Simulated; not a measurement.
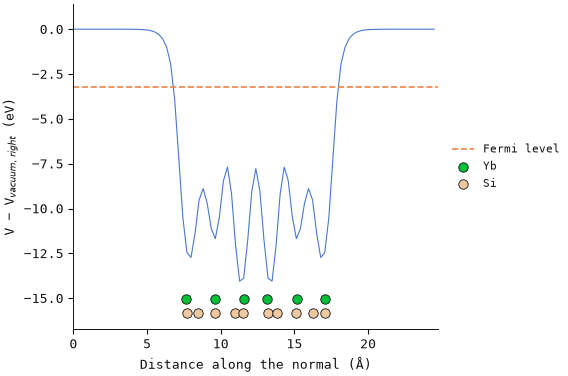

Plane-averaged electrostatic potential energy of an electron across the slab; circles at the bottom mark the heights of the atoms.

Calculation on a (100) slab cut from Yb₃Si₅ (P-62m), ended by YbSi planes, 16 atoms in the cell.

DFT PBE, scalar-relativistic, plane waves, PAW, no spin polarisation, 8×6×1 k mesh, 420 eV cutoff.

What is the work function?

Answer. The work function is 3.22 eV, the same on both faces. The two vacuum levels agree, so the slab has no net dipole along its normal.

How thick are slab and vacuum?

Answer. The outermost atoms are 9.4 Å apart, which leaves 15.3 Å of vacuum in a cell 24.8 Å high.

Spin-orbit coupling is left out, which matters for Yb.

Timing: the PBE single point behind this (16 atoms in its input) needed 2.1 min on 4 threads of AMD EPYC 9R45 (Zen 5), with a peak memory of 4.8 GiB. The host was shared, so the time is rough. The program was a development build.
